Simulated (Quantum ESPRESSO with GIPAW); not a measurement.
# Solid-state NMR of GaN by GIPAW

Wanted: NMR shieldings for each site of GaN.

Program: Quantum ESPRESSO with GIPAW 8.0dev (patched build). Level of theory: DFT, PBEsol, plane-wave PAW (pslibrary 1.0.0 recipes), scalar-relativistic, GIPAW; a patched development version of the program. Results are calculated unless marked as measured.

## Step 1: Set-up

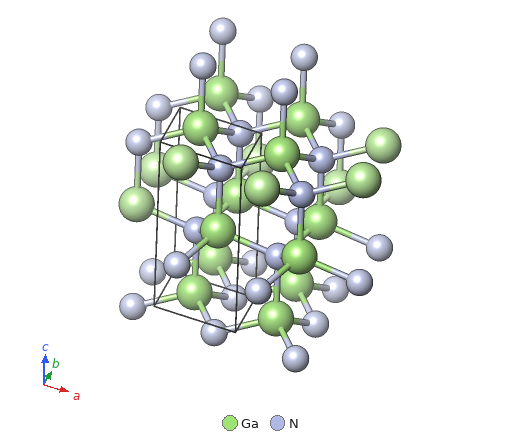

The cell as given, slightly off an axis (gallium green, nitrogen light blue). 2×2×1 cells are drawn. Some periodic images of atoms are drawn too.

The cell is an entry of the Crystallography Open Database; it need not be the form that is stable at ambient conditions.

This structure had its atoms relaxed beforehand (DFT, PBEsol, plane-wave PAW (pslibrary 1.0.0 recipes), Quantum ESPRESSO with GIPAW), starting from the database entry, since shieldings follow bond lengths closely.

## Step 2: Self-consistent run

GIPAW is a response on top of the ground state, so the wavefunctions come first. Their errors pass straight into the induced current, hence the tight threshold. No empty states are asked for: the response is solved without them. The mesh has a spacing of 0.23 Å⁻¹ at most. The PAW files were made with ld1.x from the pslibrary 1.0.0 recipes, with GIPAW reconstruction switched on.

scf.in

```
&control
  calculation = 'scf'
  prefix = 'x'
  outdir = './tmp/'
  pseudo_dir = './'
/
&system
  ibrav = 0
  nat = 4
  ntyp = 2
  ecutwfc = 70
  ecutrho = 420
  nbnd = 18
/
&electrons
  conv_thr = 1.0d-10
  mixing_beta = 0.7
  electron_maxstep = 100
/
ATOMIC_SPECIES
  Ga 69.723 Ga.pbesol-dn-kjpaw_psl.1.0.0-gipaw.UPF
  N 14.007 N.pbesol-n-kjpaw_psl.1.0.0-gipaw.UPF
CELL_PARAMETERS angstrom
  3.18000000 0.00000000 0.00000000
  -1.59000000 2.75396078 0.00000000
  0.00000000 0.00000000 5.16600000
ATOMIC_POSITIONS crystal
  Ga 0.66666667 0.33333333 0.49897065
  Ga 0.33333333 0.66666667 -0.00102935
  N 0.66666667 0.33333333 0.87602935
  N 0.33333333 0.66666667 0.37602935
K_POINTS automatic
  10 10 6 0 0 0
```

Command:

```
> mpirun -np 4 pw.x -nk 4 -in scf.in > scf.out
```

The program printed:

```text
[...]
as large as its charge; the limit is 4.5
     Functions over the limit replaced by smooth ones with the moment of the charge, as mend_augmentation asks: 1
[...]
as large as its charge; the limit is 4.5
     Functions over the limit replaced by smooth ones with the moment of the charge, as mend_augmentation asks: 2
     This moves results (see INPUT_PW). Waves and levels in the save fit builds from 8.0dev_s219 on
     using ibrav=0 with symmetry is DISCOURAGED, use correct ibrav instead

     bravais-lattice index     =            0
     lattice parameter (alat)  =       6.0093  a.u.
     unit-cell volume          =     305.3064 (a.u.)^3
     number of atoms/cell      =            4
     number of atomic types    =            2
     number of electrons       =        36.00
     number of Kohn-Sham states=           18
     kinetic-energy cutoff     =      70.0000  Ry
     charge density cutoff     =     420.0000  Ry
     scf convergence threshold =      1.0E-10
     mixing beta               =       0.7000
     number of iterations used =            8  plain     mixing
     Exchange-correlation= SLA-PW-PSX-PSC
                           (   1   4  10   8   0   0   0)
[...]
Ga               13.00    69.72300     Ga( 1.00)
     N                 5.00    14.00700     N ( 1.00)

     12 Sym. Ops. (no inversion) found ( 6 have fractional translation)
[...]
number of k points=    56
[...]
Dense  grid:    44457 G-vectors     FFT dimensions: (  40,  40,  64)

     Smooth grid:    24141 G-vectors     FFT dimensions: (  36,  36,  54)

     Initial potential from superposition of free atoms

     starting charge      35.9946, renormalised to      36.0000
     Starting wfcs are   26 randomized atomic wfcs

     Self-consistent Calculation

     iteration #  1     ecut=    70.00 Ry     beta= 0.70
     Davidson diagonalization with overlap
     ethr =  1.00E-02,  avg # of iterations =  1.2

     total energy              =    -605.05019412 Ry
     estimated scf accuracy    <       1.04600179 Ry

     iteration #  2     ecut=    70.00 Ry     beta= 0.70
     Davidson diagonalization with overlap
     ethr =  2.91E-03,  avg # of iterations =  5.9

     total energy              =    -605.52365500 Ry
     estimated scf accuracy    <       1.19356426 Ry

     iteration #  3     ecut=    70.00 Ry     beta= 0.70
     Davidson diagonalization with overlap
     ethr =  2.91E-03,  avg # of iterations =  2.4

     total energy              =    -605.74307925 Ry
     estimated scf accuracy    <       0.02909313 Ry

[...]
total energy              =    -605.79859621 Ry
[...]
iteration # 38     ecut=    70.00 Ry     beta= 0.70
     Davidson diagonalization with overlap
     ethr =  2.22E-11,  avg # of iterations =  5.4

     total energy              =    -605.79859622 Ry
     estimated scf accuracy    <          9.3E-10 Ry

     iteration # 39     ecut=    70.00 Ry     beta= 0.70
     Davidson diagonalization with overlap
     ethr =  2.59E-12,  avg # of iterations =  6.1

     End of self-consistent calculation
     [one-electron energies left out]

!    total energy              =    -605.79859622 Ry
     total all-electron energy =     -7988.727860 Ry
     estimated scf accuracy    <          8.6E-11 Ry

     The total energy is the sum of the following terms:
     one-electron contribution =    -179.72070671 Ry
     hartree contribution      =     129.50976035 Ry
     xc contribution           =     -87.58881665 Ry
     ewald contribution        =    -234.00386001 Ry
     one-center paw contrib.   =    -233.99497319 Ry

     convergence has been achieved in  39 iterations
[...]
JOB DONE.
```

Wall time 81 s (4 MPI ranks of Arm Neoverse V1, shared host); peak memory 0.62 GiB.

It converged in 39 cycles to an estimated accuracy of 9e-11 Ry, on 56 irreducible k-points.

## Step 3: GIPAW: job nmr

The job finds the current that a weak uniform field induces (applied as a long wave, q_gipaw) and the field that this current makes at each nucleus. On atoms with p or d valence electrons much of the paramagnetic part arises close to the nucleus, where the PAW partial waves rebuild the true states. pawproj makes the reconstruction use the PAW data sets' own projectors.

nmr.in

```
&inputgipaw
  job = 'nmr'
  prefix = 'x'
  tmp_dir = './tmp/'
  restart_mode = 'from_scratch'
  verbosity = 'low'
  q_gipaw = 0.01
  spline_ps = .true.
  conv_threshold = 1.0d-11
  use_nmr_macroscopic_shape = .false.
  pawproj(1) = .true.
  pawproj(2) = .true.
/
```

Command:

```
> mpirun -np 4 gipaw.x -in nmr.in > nmr.out
```

The program printed:

```text
[banner, memory and clock lines left out]
[a note of our patched build left out]

     Parallelizing q-star over 1 images

     IMPORTANT: XC functional enforced from input :
     Exchange-correlation= PBESOL
                           (   1   4  10   8   0   0   0)
     Any further DFT definition will be discarded
     Please, verify this is what you really want

     In Ga.pbesol-dn-kjpaw_psl.1.0.0-gipaw.UPF the largest augmentation function (projectors 3 and 5, L = 1) is 7.7 times
     as large as its charge; the limit is 4.5
     Functions over the limit replaced by smooth ones with the moment of the charge, as in the saved run: 1

     In N.pbesol-n-kjpaw_psl.1.0.0-gipaw.UPF the largest augmentation function (projectors 1 and 4, L = 1) is 9.4 times
     as large as its charge; the limit is 4.5
     Functions over the limit replaced by smooth ones with the moment of the charge, as in the saved run: 2

[...]
WARNING: some symmetry operations do not permute x, y and z, so the susceptibility and the shape term are
     wrong: all shieldings move alike (in wurtzite BN nosym gave 13 and 6 ppm more at 3 and 6 points an axis).
     Run pw.x with nosym, and raise the mesh until the susceptibility stays

     alpha_pv=     32.1188 eV

     spline_ps is .false., expect some extrapolation errors

     q-space interpolation up to    84.00 Rydberg

     GIPAW job: nmr
     NMR macroscopic correction: no
[...]
Computing the magnetic susceptibility     isolve=0    ethr=  0.1000E-10
     Starting from scratch
     k-point #    1 of    56      pool #  1    cpu time:       0.9
[...]
End of magnetic susceptibility calculation

     f-sum rule (1st term):
           -20.7236          0.0000          0.0000
             0.0000        -20.7236          0.0000
             0.0000         -0.0000        -20.7152

     f-sum rule (2nd term):
            -0.5393         -0.0000          0.0000
            -0.0000         -0.5393          0.0000
             0.0000         -0.0000         -0.5463

     f-sum rule (should be   -21.2567):
           -21.2629          0.0000          0.0000
             0.0000        -21.2629          0.0000
             0.0000         -0.0000        -21.2615

[... susceptibilities left out ...]
     Contributions to the NMR chemical shifts: -------------------------------

     Macroscopic shape contribution in ppm:                    0.00
             0.0000          0.0000          0.0000
             0.0000          0.0000          0.0000
             0.0000          0.0000          0.0000

     Core contribution in ppm:

     Atom  1  Ga  pos: (  0.500000  0.288675  0.810592)  core sigma:        2361.94
     Atom  2  Ga  pos: ( -0.000000  0.577350 -0.001672)  core sigma:        2361.94
     Atom  3  N   pos: (  0.500000  0.288675  1.423134)  core sigma:         235.22
     Atom  4  N   pos: ( -0.000000  0.577350  0.610870)  core sigma:         235.22

     Bare contribution in ppm:

     Atom  1  Ga  pos: (  0.500000  0.288675  0.810592)  bare sigma:        -252.82
[...]
Atom  2  Ga  pos: ( -0.000000  0.577350 -0.001672)  bare sigma:        -252.82
[...]
Atom  3  N   pos: (  0.500000  0.288675  1.423134)  bare sigma:           2.31
[...]
Atom  4  N   pos: ( -0.000000  0.577350  0.610870)  bare sigma:           2.31
[...]
Diamagnetic contribution in ppm:

     Atom  1  Ga  pos: (  0.500000  0.288675  0.810592)  dia sigma:         254.19
[...]
Atom  2  Ga  pos: ( -0.000000  0.577350 -0.001672)  dia sigma:         254.19
[...]
Atom  3  N   pos: (  0.500000  0.288675  1.423134)  dia sigma:           6.46
[...]
Atom  4  N   pos: ( -0.000000  0.577350  0.610870)  dia sigma:           6.46
[...]
Paramagnetic contribution in ppm:

     Atom  1  Ga  pos: (  0.500000  0.288675  0.810592)  para sigma:       -2201.87
[...]
Atom  2  Ga  pos: ( -0.000000  0.577350 -0.001672)  para sigma:       -2201.87
[...]
Atom  3  N   pos: (  0.500000  0.288675  1.423134)  para sigma:         -95.47
[...]
Atom  4  N   pos: ( -0.000000  0.577350  0.610870)  para sigma:         -95.47
[...]
Paramagnetic US occ-occ contribution in ppm:

     Atom  1  Ga  pos: (  0.500000  0.288675  0.810592)  para_oo sigma:          -5.67
[...]
Atom  2  Ga  pos: ( -0.000000  0.577350 -0.001672)  para_oo sigma:          -5.67
[...]
Atom  3  N   pos: (  0.500000  0.288675  1.423134)  para_oo sigma:           5.84
[...]
Atom  4  N   pos: ( -0.000000  0.577350  0.610870)  para_oo sigma:           5.84
[...]
Paramagnetic US L_R Q_R contribution in ppm:

     Atom  1  Ga  pos: (  0.500000  0.288675  0.810592)  para_lq sigma:        1180.37
[...]
Atom  2  Ga  pos: ( -0.000000  0.577350 -0.001672)  para_lq sigma:        1180.37
[...]
Atom  3  N   pos: (  0.500000  0.288675  1.423134)  para_lq sigma:         -43.70
[...]
Atom  4  N   pos: ( -0.000000  0.577350  0.610870)  para_lq sigma:         -43.70
[...]
Total NMR chemical shifts in ppm: ---------------------------------------
     (adopting the Simpson convention for anisotropy and asymmetry)-----------

     Atom  1  Ga  pos: (  0.500000  0.288675  0.810592)  Total sigma:        1336.15
          1349.8933         -0.0000          0.0000
            -0.0000       1349.8933         -0.0000
             0.0000         -0.0000       1308.6581

     Ga      1    anisotropy:    -41.24    eta:    0.0000
[...]
Atom  2  Ga  pos: ( -0.000000  0.577350 -0.001672)  Total sigma:        1336.15
[... its tensor is left out ...]
     Atom  3  N   pos: (  0.500000  0.288675  1.423134)  Total sigma:         110.68
           107.3055          0.0000          0.0000
             0.0000        107.3055         -0.0000
             0.0000         -0.0000        117.4165

     N       3    anisotropy:     10.11    eta:    0.0000
[...]
Atom  4  N   pos: ( -0.000000  0.577350  0.610870)  Total sigma:         110.68
[... its tensor is left out ...]
```

Wall time 11 min (4 MPI ranks); peak memory 0.32 GiB.

The f-sum rule is met to 0.0062 of 21.3 (0.03 %). Converged shieldings require that this miss be small, but a small miss does not prove them. gipaw.x warns that with these symmetry operations the susceptibility and the shape term are unreliable; the other terms are not touched. This build smooths some augmentation functions of the files as it reads them, which, it says, moves results; by how much was not measured here.

From the symmetric part of each tensor, with principal values σ11 ≤ σ22 ≤ σ33: σ_iso is their mean, the span is σ33 − σ11 and the skew 3(σ_iso − σ22)/span. (gipaw.x prints an anisotropy in another convention.)

| site | atom no. | atoms in cell | σ_iso (ppm) | span (ppm) | skew |
| --- | --- | --- | --- | --- | --- |
| Ga | 1 | 2 | 1336 | 41 | -1.00 |
| N | 3 | 2 | 110.7 | 10.1 | 1.00 |

The macroscopic shape term is switched off. For a spherical sample the valence susceptibility of this run would add about -7 ppm to every site, a rough estimate, since the susceptibility converges slowly and lacks part of the PAW terms, above all in hexagonal and trigonal cells. Differences within the crystal don't depend on it, but shieldings of different compounds can't be compared to better than a few ppm without it.

An axis of order three or more runs through Ga and N, so two principal values coincide and the skew is ±1. In this run the largest span is that of Ga (site symmetry 3m), with principal values 1309, 1350 and 1350 ppm.

How the isotropic values are made up (ppm). The core part is that of the free atom's core; bare is the current of the smooth valence states; the last two are what the PAW spheres add to the diamagnetic and the paramagnetic current:

| site | core | bare | reconstruction, dia | reconstruction, para |
| --- | --- | --- | --- | --- |
| Ga | 2361.9 | -252.8 | 254.2 | -1027.2 |
| N | 235.2 | 2.3 | 6.5 | -133.3 |

71Ga also has a quadrupolar coupling here. It is not given: on PAW files the efg job of this gipaw.x leaves out the augmentation charge of neighbouring atoms and can miss by tens of per cent.

## Step 4: From shieldings to shifts

Covalently bonded atoms count as neighbours within 1.18 times the sum of their radii. Otherwise a cation's neighbours lie within 1.2 times its shortest bond (1.3 for large cations, each anion's radius taken off where they differ), and an anion's are the cations that count it.

| site | atom no. | atoms in cell | surroundings | bonds (Å) | σ_iso (ppm) |
| --- | --- | --- | --- | --- | --- |
| Ga | 1 | 2 | GaN4 | 1.94 to 1.95 | 1336 |
| N | 3 | 2 | bound to Ga4 | 1.94 to 1.95 | 110.7 |

## Step 5: Results

```json
{
 "15N shielding without shape term": "110.7 ppm",
 "71Ga shielding without shape term": "1336 ppm"
}
```

15N has one site (bound to Ga4), with isotropic shielding 110.7 ppm (shape term left out). A shift needs a reference, δ = σ_ref − σ, fixed on measured compounds; for 15N of this kind at this level too few were at hand, or they scattered too widely about a line, so none is given. No sound run at another cutoff or mesh is at hand, so convergence rests on the f-sum rule and on experience with these files. This build of gipaw.x prints that it is not audited and that its numbers are no references by themselves. It also reports spline_ps as false although the input sets it; why was not traced. pw.x warned of eigenvalues not converged in some cycles of 1 ground-state run, which then met the threshold.

[Banner, clock, file and message-heading lines were taken out of the pw.x and gipaw.x logs.]

[Logs are printed without paths, hosts, clocks, repeated set-up lines and the standing remarks that a program may print on its own settings, such as how far it seeks lower states.]

[Hosts, paths, dates, database ids (printed as entryN), source tags and the programs' standing remarks are cut or masked in the printed files.]

[Where no reference line passes its bar on scatter, no shift is given, so a measured shift of this compound may stand uncompared.]
